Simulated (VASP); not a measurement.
# CdTe: density of states

CdTe, cubic, space group F4̄3m (No. 216), a = 6.480 Å. An r²SCAN calculation by VASP (6 × 6 × 6 k-points). Zero is the top of the valence band.

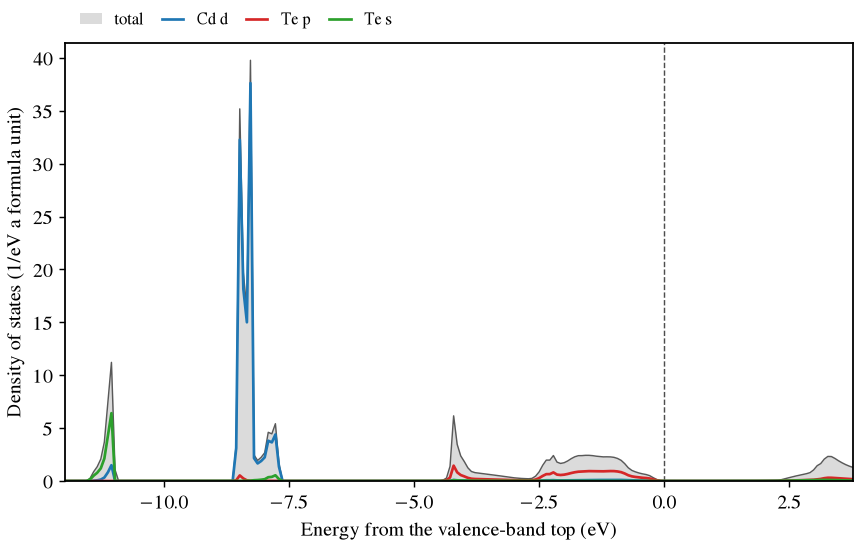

On the mesh of the run the filled and the empty states are 1.27 eV apart. From about −4.3 eV up to zero the filled states follow one another without a break and hold 6 electrons a formula unit; taken together they are mainly Te p (about 35 %). The next group, from −8.6 to −7.7 eV, holds 10 electrons: almost all Cd d. r²SCAN puts such filled d levels too high, by one to three eV. Below them, between −11.5 and −11.0 eV, lie states for 2 electrons: mostly Te s (about 55 %). Gaps from r²SCAN tend to be too small. Just above the gap the states are so sparse that the curve seems empty up to about 2.5 eV. Shares are parts of the total, and like the curves by orbital they count only what lies inside spheres round the atoms. Spin–orbit coupling is left out; with Te in the crystal it would split and shift some of these bands, gaps included.

The run (VASP, SCF and DOS, r2SCAN, CdTe, 2 atoms, k-mesh 6×6×6, cutoff 400 eV) took 29 s on 2 MPI ranks of Intel Xeon 6975P-C (Granite Rapids), shared host.
